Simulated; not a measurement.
## Single-point calculation of SrVO3

SrVO3 (10 atoms in the cell), computed with DFT PBE+U, scalar-relativistic, plane waves, PAW, Ueff = 3.25 eV on V d, spin-polarised.

The structure derives from an entry of the Crystallography Open Database. Figures and captions count atoms from 1; the log counts them from 0 in places.

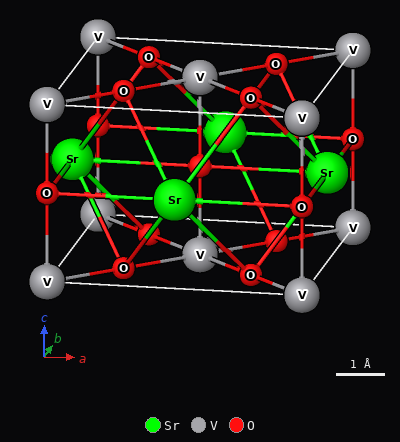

*The structure as given in the input (ball-and-stick view of the cell of the calculation, seen slightly off an axis).*

**Input**
```yaml
crystal:
  lattice:
    - [0.0, 3.8930169891, 3.8930169891]
    - [0.0, -3.8930169891, 3.8930169891]
    - [3.8930169891, 0.0, 0.0]
  atoms:
    - { symbol: Sr, position: [0.5, 0.0, 0.5] }
    - { symbol: V, position: [0.0, 0.0, 0.0], spin: 1.0 }
    - { symbol: O, position: [0.0, 0.0, 0.5] }
    - { symbol: O, position: [0.25, -0.25, 0.0] }
    - { symbol: O, position: [0.25, 0.25, 0.0] }
    - { symbol: Sr, position: [1.0, 0.5, 0.5] }
    - { symbol: V, position: [0.5, 0.5, 0.0], spin: 1.0 }
    - { symbol: O, position: [0.5, 0.5, 0.5] }
    - { symbol: O, position: [0.75, 0.25, 0.0] }
    - { symbol: O, position: [0.75, 0.75, 0.0] }
basis:
  ecutwfc: 420
  ecutrho_ratio: 4
kpoints:
  mp_grid: { grid: [4, 4, 6] }
hamiltonian:
  xc: pbe
  hubbard: { sites: [{ species: V, l: d, u_eff: 3.25 }] }
scf:
  occupations: { method: gaussian, width: 0.05 }
  lower_state_search: "off"
output:
  forces: true
  stress: true
  eigenvalues: true
  populations: true
  hubbard: { sites: [{ species: V, l: d }] }
magnetization:
  spin_polarized: true
checkpoint:
  read: start.run
  write: ck
  compress: false
  write_wavefunctions: false
  write_every: 100000
```

Machine: 4 threads of AMD EPYC (Zen 3), 189 GiB of memory available, shared host.

Launch command:
```bash
dft run input.yaml --threads 4 --pin off --max-ram 10240MiB --backend cpu --events-out ev --progress --plain --runs-dir out
```

**Log**
```
checkpoint.read: the saved state is not known to keep all of this run's symmetry; the run is made under 2 of its 32 symmetry operations, on 52 k-points of its mesh in the place of 24
Sr: projections on atomic orbitals take those of the free atom [Ar 3d10] 4s2 4p6 5s2, of charge +0.00 (hamiltonian.pseudopotentials.projection_atoms); the dataset's partial waves leave at most 2.8e-6 of an orbital's norm unspanned inside its sphere
V: projections on atomic orbitals take those of the free atom [Ne] 3s2 3p6 3d3 4s2, of charge +0.00 (hamiltonian.pseudopotentials.projection_atoms); the dataset's partial waves leave at most 5.8e-7 of an orbital's norm unspanned inside its sphere
O: projections on atomic orbitals take those of the free atom [He] 2s2 2p4, of charge +0.00 (hamiltonian.pseudopotentials.projection_atoms); the dataset's partial waves leave at most 1.9e-8 of an orbital's norm unspanned inside its sphere
Engine: dft, x86_64-unknown-linux-gnu
Pseudopotentials: kind: paw
Pseudopotential: Sr, paw, valence charge 10, recommended cutoff 420 eV (normal), Sr.paw
Pseudopotential: V, paw, valence charge 13, recommended cutoff 420 eV (normal), V.paw
Pseudopotential: O, paw, valence charge 6, recommended cutoff 420 eV (normal), O.paw
Functional definition: PBE
  parameter kappa = 0.804
  parameter beta = 0.06672455060314922
  exchange = pbe_x(kappa = kappa, mu = beta*pi^2/3)
  correlation = pbe_c(beta = beta)
Crystal: 10 atoms, lattice volume = 118.002 Å³
Basis set: ecut = 420 eV, 2321 PW (Γ), exchange–correlation on 80×80×54 points (8 copies of the dense FFT grid, shifted against one another)
Bands: 52, of which v1, the nominal top of the filled ones, is band 41 counted from 1 (40 counted from 0)
Symmetry: 2 space group operations
k-points: 52 of 96
Non-local potential: Sr, projectors of the file, l = 0: 3, l = 1: 2, l = 2: 2
Non-local potential: V, projectors of the file, l = 0: 3, l = 1: 2, l = 2: 3, l = 3: 1
Non-local potential: O, projectors of the file, l = 0: 2, l = 1: 2, l = 2: 1
PAW form: soft (Blöchl's): semilocal exchange-correlation on the pseudo side does not see the compensation charge
PAW one-centre angular grid: Sr, 110 points (default); XC on 64 Gauss nodes
PAW one-centre angular grid: V, 590 points (default); XC on 64 Gauss nodes
PAW one-centre angular grid: O, 110 points (default); XC on 64 Gauss nodes
Initial density: read from a saved state, or passed on in memory by an earlier SCF of this step, an earlier step, the calling program or the single point that the run made first
Stability of the state it starts from, as read at its close in the collinear treatment: read near zero (lowest Ritz value 0.053 of the free energy's curvature over one without interaction, by its minimisation under the symmetry group of the SCF that read it); nothing settles its magnetic order
Starting moments: Σ|m| = 2 μB on 2 of 10 sites; this step starts from the density that it was given
Initial wavefunctions: pseudopotential atomic-orbital guess
Functional: x = pbe(κ = 0.804, μ = 0.2195149727645171), c = pbe(β = 0.06672455060314922)
iter 1 solved again at ethr=1.57e-6 eV; its pass at ethr=3.10e-3 eV (dr2=1.28e-3 eV) is discarded
SCF iter   1: F=—  HF=-16324.079687 eV  |F-HF|=—  |Δ(HF+E_count)|=         —  Δρ=4.54e-4 (↑4.54e-4 ↓2.73e-4)  dr2=2.15e-4  dr2_m=5.18e-5  M=2.000 μB ∫|m|=2.410 μB  β_m=0.30  ethr=1.57e-6  ⟨swp⟩=3.3  Hψ=37217  notcnv=0
preconditioner: auto → Resta (q_TF=auto, 2.568 Å⁻¹)  ε∞=6.0  [insulator: Δε(μ)=0.049 eV  Ē_g=11.994 eV  σ=0.050 eV  W_gap=0.51  n_scr=38 (ndim 8)  ℏωp=26.9 eV  f_vac=0.000  D(μ)=0.47/eV (n_scr^D=0)  ε∞_Penn≈6.0]
spin=Collinear: Resta preconditioning applied to the charge; magnetization (m = ρ↑ − ρ↓) channel mixes plain (no charge-response kernel on spin).
SCF iter   2: F=—  HF=-16324.079774 eV  |F-HF|=—  |Δ(HF+E_count)|=   8.71e-5  Δρ=4.00e-4 (↑4.00e-4 ↓1.22e-4)  dr2=5.91e-5  dr2_m=4.68e-5  M=2.000 μB ∫|m|=2.407 μB  β_m=0.59  ethr=2.62e-7  ⟨swp⟩=2.0  Hψ=7309  notcnv=0
SCF iter   3: F=—  HF=-16324.079927 eV  |F-HF|=—  |Δ(HF+E_count)|=   1.53e-4  Δρ=2.66e-4 (↑2.66e-4 ↓1.19e-4)  dr2=2.37e-5  dr2_m=2.85e-5  M=2.000 μB ∫|m|=2.402 μB  β_m=0.55  ethr=7.20e-8  ⟨swp⟩=1.9  Hψ=8649  notcnv=0
SCF iter   4: F=—  HF=-16324.080060 eV  |F-HF|=—  |Δ(HF+E_count)|=   1.34e-4  Δρ=1.35e-4 (↑1.35e-4 ↓5.76e-5)  dr2=8.30e-6  dr2_m=8.81e-6  M=2.000 μB ∫|m|=2.394 μB  β_m=0.90  ethr=2.89e-8  ⟨swp⟩=2.0  Hψ=9653  notcnv=0
SCF iter   5: F=—  HF=-16324.080091 eV  |F-HF|=—  |Δ(HF+E_count)|=   3.11e-5  Δρ=7.15e-5 (↑7.15e-5 ↓6.62e-5)  dr2=1.64e-5  dr2_m=8.51e-7  M=2.000 μB ∫|m|=2.387 μB  β_m=0.78  ethr=1.01e-8  ⟨swp⟩=2.0  Hψ=9676  notcnv=0
SCF iter   6: F=—  HF=-16324.080090 eV  |F-HF|=—  |Δ(HF+E_count)|=   1.64e-6  Δρ=2.31e-5 (↑2.31e-5 ↓2.17e-5)  dr2=8.05e-7  dr2_m=2.49e-7  M=2.000 μB ∫|m|=2.386 μB  β_m=0.89  ethr=1.01e-8  ⟨swp⟩=2.0  Hψ=8580  notcnv=0
SCF iter   7: F=—  HF=-16324.080091 eV  |F-HF|=—  |Δ(HF+E_count)|=   1.26e-6  Δρ=1.99e-5 (↑1.99e-5 ↓5.85e-6)  dr2=3.39e-7  dr2_m=1.05e-7  M=2.000 μB ∫|m|=2.386 μB  β_m=0.95  ethr=9.82e-10  ⟨swp⟩=2.0  Hψ=9541  notcnv=0
SCF iter   8: F=—  HF=-16324.080092 eV  |F-HF|=—  |Δ(HF+E_count)|=   1.06e-6  Δρ=1.54e-5 (↑1.54e-5 ↓7.48e-6)  dr2=2.86e-7  dr2_m=6.81e-8  M=2.000 μB ∫|m|=2.385 μB  β_m=0.97  ethr=4.13e-10  ⟨swp⟩=2.0  Hψ=9661  notcnv=0
SCF iter   9: F=—  HF=-16324.080093 eV  |F-HF|=—  |Δ(HF+E_count)|=   1.46e-6  Δρ=2.33e-5 (↑2.33e-5 ↓1.11e-5)  dr2=1.64e-6  dr2_m=6.32e-8  M=2.000 μB ∫|m|=2.386 μB  β_m=0.82  ethr=3.49e-10  ⟨swp⟩=2.0  Hψ=9693  notcnv=0  recentre
SCF iter  10: F=—  HF=-16324.080093 eV  |F-HF|=—  |Δ(HF+E_count)|=   2.52e-8  Δρ=1.69e-5 (↑1.69e-5 ↓7.01e-6)  dr2=6.30e-7  dr2_m=5.25e-8  M=2.000 μB ∫|m|=2.386 μB  β_m=0.77  ethr=3.49e-10  ⟨swp⟩=2.0  Hψ=9663  notcnv=0
iter 11 did not close the SCF: its close was put off for a magnetic moment that had not settled (scf_convergence_deferred on its scf_iter line)
SCF iter  11: F=-16324.080094 eV  HF=-16324.080094 eV  |F-HF|=5.76e-8  |Δ(HF+E_count)|=   3.74e-7  Δρ=8.01e-6 (↑8.01e-6 ↓2.58e-6)  dr2=2.79e-8  dr2_m=2.18e-8  M=2.000 μB ∫|m|=2.386 μB  β_m=0.88  ethr=1.22e-10  ⟨swp⟩=3.8  Hψ=22333  notcnv=0
iter 12 did not close the SCF: its close was put off for a magnetic moment that had not settled (scf_convergence_deferred on its scf_iter line)
SCF iter  12: F=-16324.080094 eV  HF=-16324.080094 eV  |F-HF|=4.60e-8  |Δ(HF+E_count)|=   1.60e-7  Δρ=6.97e-6 (↑6.97e-6 ↓1.57e-6)  dr2=1.99e-8  dr2_m=1.48e-8  M=2.000 μB ∫|m|=2.386 μB  β_m=0.94  ethr=3.41e-11  ⟨swp⟩=1.6  Hψ=15542  notcnv=0
iter 13 did not close the SCF: its close was put off for a magnetic moment that had not settled (scf_convergence_deferred on its scf_iter line)
SCF iter  13: F=-16324.080094 eV  HF=-16324.080094 eV  |F-HF|=3.28e-8  |Δ(HF+E_count)|=   2.47e-7  Δρ=6.50e-6 (↑6.50e-6 ↓1.17e-6)  dr2=2.16e-8  dr2_m=1.20e-8  M=2.000 μB ∫|m|=2.386 μB  β_m=0.97  ethr=2.43e-11  ⟨swp⟩=1.8  Hψ=16276  notcnv=0
iter 14 did not close the SCF: its close was put off for a magnetic moment that had not settled (scf_convergence_deferred on its scf_iter line)
SCF iter  14: F=-16324.080095 eV  HF=-16324.080094 eV  |F-HF|=1.66e-8  |Δ(HF+E_count)|=   2.82e-7  Δρ=5.70e-6 (↑5.70e-6 ↓2.02e-6)  dr2=2.39e-8  dr2_m=8.74e-9  M=2.000 μB ∫|m|=2.386 μB  β_m=0.99  ethr=2.43e-11  ⟨swp⟩=2.1  Hψ=16877  notcnv=0
SCF iter  15: F=-16324.080095 eV  HF=-16324.080095 eV  |F-HF|=1.76e-8  |Δ(HF+E_count)|=   6.03e-7  Δρ=4.85e-6 (↑4.85e-6 ↓2.23e-6)  dr2=3.74e-8  dr2_m=4.85e-9  M=2.000 μB ∫|m|=2.386 μB  ethr=2.43e-11  ⟨swp⟩=2.1  Hψ=20151  notcnv=0
SCF 1 converged in 15 iterations: F = -16324.080095 eV  dr2 = 3.74e-8
  greatest PAW one-centre occupation: 1.000 electrons in one spin orbital (limit 2), on the V atom at site 6 (counted from 0), in its partial waves of l = 0
```

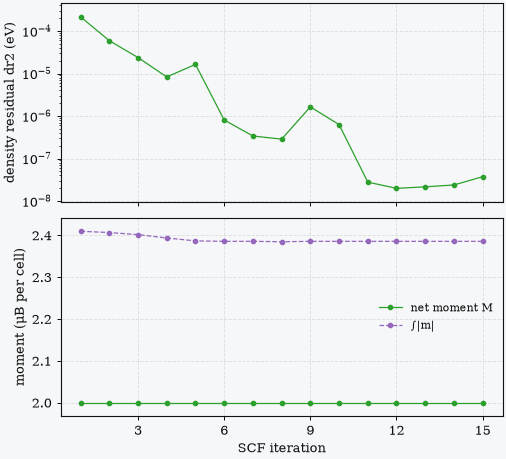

*Convergence of the self-consistent field: density residual dr2 and magnetic moment against the SCF iteration.*

The residual comes down, with one marked jump up, by a factor of about 6, at step 9. The net moment stays at 2.0 μB per cell.

```
SCF converged after 15 iterations
Magnetization: 2.0000 μB (42.0000 up, 40.0000 down)
Absolute magnetization: 2.3885 μB (∫|ρ↑−ρ↓|, with the PAW one-centre terms)
Spin contamination: 0.0426 ħ² per cell (⟨S²⟩ above its minimum at these occupations)
Per-site moments (μB) at R_I (Å): [(0.001250703711030397, 1.1355212188101562), (0.8459856125888643, 0.8029347540018749), (-0.016297873640358382, 0.802934754001875), (-0.03110958855111699, 0.8029347540018749), (-0.031110242397810236, 0.802934754001875), (0.0012506609494189309, 1.1355212188101562), (0.8459898442486656, 0.802934754001875), (-0.01629515858052623, 0.802934754001875), (-0.031109588551117107, 0.8029347540018749), (-0.031110242397810205, 0.8029347540018749)]
Free energy (F): -16324.080095 eV
Harris-Foulkes:  -16324.080095 eV  (|F-HF|=1.76e-8)
Internal energy: -16324.079791 eV  (E = F + TS)
E sigma→0 (E₀):  -16324.079943 eV
Entropy (-TS):   -0.000304 eV (-0.030 meV/atom)
Fermi energy:    11.173489 eV
--- Per-component energies (eV) ---
  E_band       = -492.443654
  E_kinetic    = 2214.831209
  E_local      = -5383.973851  (includes V_loc(G=0)·N_el)
  E_nonlocal   = 589.781235
  E_hartree    = 1994.876819
  E_xc         = -1055.044023
  E_vxc        = -1226.114760  (∫ρ·V_xc dr)
  E_hubbard    = 5.497856  (on-site DFT+U / exact-exchange correction)
  E_vhub       = 0.536293  (the Hubbard potential's part of the band-sum identity)
  E_paw        = -8555.194208  (= ΣΔE_a)
  E_vpaw       = -677.270222  (= ΣTr[D̂ρ^β])
  E_aug_tail   = 0.015497  (compensation charges beyond the density's cutoff)
  E_ewald      = -6134.870325
  E_smearing   = -0.000304  (= −TS)
  E_closure    = 0.000000  (closes the sum)
  Σ components = -16324.080095   (vs F -16324.080095, Δ=0.00e0)
--- Forces (eV/Å), atoms counted from 1 ---
  atom   1  Sr     0.00000000     0.00000000     0.00000000
  atom   2  V      0.00000000     0.00000000     0.00000000
  atom   3  O      0.00000000     0.00000000     0.00000000
  atom   4  O      0.11421000    -0.50216160    -0.00086686
  atom   5  O      0.11421090     0.00086915     0.50220175
  atom   6  Sr     0.00000000     0.00000000     0.00000000
  atom   7  V      0.00000000     0.00000000     0.00000000
  atom   8  O      0.00000000     0.00000000     0.00000000
  atom   9  O     -0.11421000     0.50216160     0.00086686
  atom  10  O     -0.11421090    -0.00086915    -0.50220175
  max |Σ_I F_I| component: 1.39e-17 eV/Å
--- Stress (GPa, compression-positive) ---
        0.271095       0.633428      -0.633433
        0.633392      -0.486927      -0.779383
       -0.633388      -0.779383      -0.487015
  P = ⅓ Tr σ = -0.2343 GPa (-2.343 kbar)
--- Band table (eV; the first three rows and the last of 104) ---
  k-point 0 ↑: bands = ["-55.1100", "-55.1090", "-29.0969", "-29.0947", "-28.8926", "-28.8821", "-28.7142", "-28.6986", "-22.5787", "-22.5340", "-7.5571", "-6.7637", "-6.7093", "-6.7020", "-6.3389", "-6.3351", "-4.5873", "-4.5751", "-4.5729", "-4.4647", "-4.2146", "-4.2061", "5.0190", "5.0824", "5.6123", "6.5262", "6.8121", "6.8485", "6.8508", "6.9959", "7.8565", "8.4941", "8.5047", "8.8967", "8.8987", "8.9106", "9.2637", "9.3231", "9.6396", "9.6433", "9.6540", "9.9878", "10.8239", "11.9626", "12.0734", "12.5090", "12.7499", "12.8881", "13.7551", "15.5787", "15.5808", "16.3598"]
  k-point 1 ↑: bands = ["-55.1099", "-55.1090", "-29.0986", "-29.0966", "-28.8943", "-28.8836", "-28.7160", "-28.7003", "-22.5722", "-22.5291", "-7.5621", "-6.6427", "-6.6199", "-6.6135", "-6.3843", "-6.3296", "-4.5703", "-4.5669", "-4.5596", "-4.4083", "-4.3520", "-4.3454", "5.0413", "5.2485", "5.6148", "6.2512", "6.4645", "6.6857", "6.8192", "6.8400", "7.0815", "8.1919", "8.3934", "8.6731", "8.8765", "8.9686", "8.9908", "9.3546", "9.3742", "9.6315", "10.0093", "10.2380", "11.3059", "12.0998", "12.1895", "12.5804", "12.9430", "13.5179", "14.6244", "16.0209", "16.0466", "16.8672"]
  k-point 2 ↑: bands = ["-55.1096", "-55.1089", "-29.1022", "-29.1008", "-28.8978", "-28.8865", "-28.7196", "-28.7034", "-22.5594", "-22.5191", "-7.6327", "-6.4036", "-6.3985", "-6.3865", "-6.3513", "-6.3107", "-4.7599", "-4.6630", "-4.6607", "-4.5425", "-4.5345", "-4.1302", "4.9568", "5.5808", "5.6058", "5.7348", "5.9011", "5.9609", "6.3602", "6.8231", "6.8382", "7.5167", "7.7560", "7.9195", "8.2741", "9.2518", "9.2721", "9.6305", "9.7472", "9.7749", "10.0526", "10.9470", "11.9554", "12.4272", "12.4327", "12.7288", "13.0685", "14.5359", "16.0832", "16.8727", "16.9868", "17.0297"]
  k-point 51 ↓: bands = ["-54.0391", "-54.0391", "-28.5170", "-28.5169", "-27.7726", "-27.7726", "-27.2662", "-27.2661", "-22.5271", "-22.5271", "-6.7988", "-6.7988", "-6.7337", "-6.7336", "-6.6999", "-6.6998", "-4.4635", "-4.4635", "-4.2220", "-4.2220", "-4.2110", "-4.2110", "5.1780", "5.1781", "5.5814", "5.5814", "5.8002", "5.8002", "7.3197", "7.3197", "7.4374", "7.4374", "7.8543", "7.8543", "8.4408", "8.4408", "8.4879", "8.4879", "9.9561", "9.9561", "13.3655", "13.3655", "13.5556", "13.5556", "14.3445", "14.3445", "14.6655", "14.6656", "17.2811", "17.2811", "18.0513", "18.0513"]
Occupation matrices written to [file]
--- Löwdin populations: 10 sites ---
  site symbol       q [e]    m [muB]
     0     Sr      8.2676     0.0036
     1      V     11.6413     1.0809
     2      O      6.9232    -0.0204
     3      O      6.9157    -0.0392
     4      O      6.9157    -0.0392
     5     Sr      8.2676     0.0036
     6      V     11.6413     1.0809
     7      O      6.9233    -0.0204
     8      O      6.9157    -0.0392
     9      O      6.9157    -0.0392
  spilling = 0.008206 (of n_electrons = 82.000000)
--- Occupation matrices: 2 shells (run DFT+U table (all-electron-ortho-atomic); ε = 1.15e-2) ---
  V1 d_3D: site group Oh (m-3m); on the run's cell D4h (4/mmm)
  V1 d_3D up     Tr n = 2.1468  λ = 0.255 0.280 0.323 0.330 0.959  [xy 0.54 (T2g 0.93) T2g(0.93)/Eg(0.81) | yz 0.45 (T2g 0.82) T2g(0.82)/B2g(0.45) | 2× x2-y2 0.48 (Eg 0.88) Eg(0.88)/B1g(0.44) | xz 0.57 (T2g 1.00) T2g(1.00)/Eg(0.63)]
  V1 d_3D dn     Tr n = 1.0714  λ = 0.134 0.176 0.177 0.288 0.297  [xz 0.56 (T2g 1.00) T2g(1.00)/Eg(0.62) | 2× xy 0.47 (T2g 1.00) T2g(1.00)/Eg(0.69) | 2× x2-y2 0.50 (Eg 1.00) Eg(1.00)/A1g(0.50)]
  V6 d_3D: site group Oh (m-3m); on the run's cell D4h (4/mmm)
  V6 d_3D up     Tr n = 2.1469  λ = 0.255 0.280 0.323 0.330 0.959  [xz 0.54 (T2g 0.93) T2g(0.93)/Eg(0.81) | yz 0.45 (T2g 0.82) T2g(0.82)/B2g(0.45) | 2× z2 0.48 (Eg 0.88) Eg(0.88)/B1g(0.44) | xy 0.57 (T2g 1.00) T2g(1.00)/Eg(0.63)]
  V6 d_3D dn     Tr n = 1.0714  λ = 0.134 0.176 0.177 0.288 0.297  [xy 0.56 (T2g 1.00) T2g(1.00)/Eg(0.62) | 2× xz 0.47 (T2g 1.00) T2g(1.00)/Eg(0.69) | 2× z2 0.50 (Eg 1.00) Eg(1.00)/A1g(0.50)]
  Tr n, λ and their labels are of the run-group-symmetrised matrices; stabiliser: 4 of 64 elements of G0×{1,Θ} (closed), max defect 5.5e-6 at τ = 2.4e-3
```

**File populations.tsv**
```
# site	symbol	l	j	q_up	q_dn
# orbitals = lowdin
# n_electrons = 82.000000
# spilling = 0.008206
# projection_atom_Sr: [Ar 3d10] 4s2 4p6 5s2
# projection_atom_V: [Ne] 3s2 3p6 3d3 4s2
# projection_atom_O: [He] 2s2 2p4
0	Sr	0_4S	-	0.980979	0.980574
0	Sr	0_5S	-	0.165796	0.162621
0	Sr	1_4P	-	2.988835	2.988835
1	V	0_3S	-	0.992929	0.992935
1	V	0_4S	-	0.220919	0.214977
1	V	1_3P	-	2.994086	2.994414
1	V	2_3D	-	2.153196	1.077873
2	O	0_2S	-	0.901671	0.902603
2	O	1_2P	-	2.549729	2.569225
3	O	0_2S	-	0.901833	0.903004
3	O	1_2P	-	2.536405	2.574424
4	O	0_2S	-	0.901833	0.903004
4	O	1_2P	-	2.536403	2.574424
5	Sr	0_4S	-	0.980979	0.980574
5	Sr	0_5S	-	0.165796	0.162621
5	Sr	1_4P	-	2.988835	2.988835
6	V	0_3S	-	0.992929	0.992935
6	V	0_4S	-	0.220919	0.214976
6	V	1_3P	-	2.994086	2.994414
6	V	2_3D	-	2.153199	1.077872
7	O	0_2S	-	0.901672	0.902604
7	O	1_2P	-	2.549748	2.569240
8	O	0_2S	-	0.901833	0.903004
8	O	1_2P	-	2.536405	2.574424
9	O	0_2S	-	0.901833	0.903004
9	O	1_2P	-	2.536403	2.574424
```

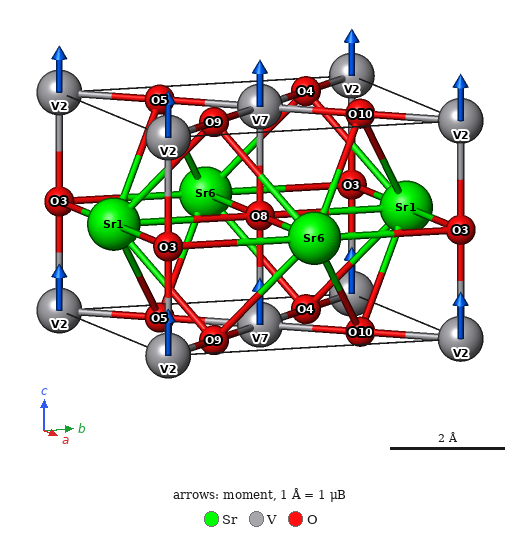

*Magnetic moments of the sites as blue arrows (ball-and-stick view of the cell of the calculation, seen slightly off an axis; atoms are numbered from 1 in the order of the input); small moments hardly show. The run is collinear, so the axis drawn is arbitrary.*

Site moments: V2, V7 (0.85 μB). They are counted near the atoms and needn't add up to the moment of the cell.

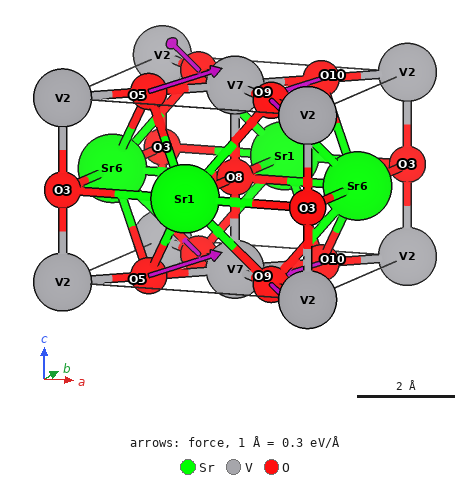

*Forces on the atoms as pink arrows (ball-and-stick view of the cell of the calculation, seen slightly off an axis; atoms are numbered from 1 in the order of the input).*

The largest act on O4, O5, O9, O10 (0.52 eV/Å). The geometry is not a stationary point of this energy.

**Key numbers**

```tsv
quantity	value
outcome	converged
space group (tolerance 0.01 Å)	Pm-3m (221)
electrons treated	82
free energy	−16324.0801 eV
Fermi energy	11.173 eV
gap on the k-point mesh	none (metallic)
net moment of the cell	2.00 μB
integrated absolute moment	2.39 μB
pressure	−0.23 GPa
largest force (length of the vector)	0.515 eV/Å
wall time	33 s (CPU time 2 min)
peak memory	0.97 GiB
```
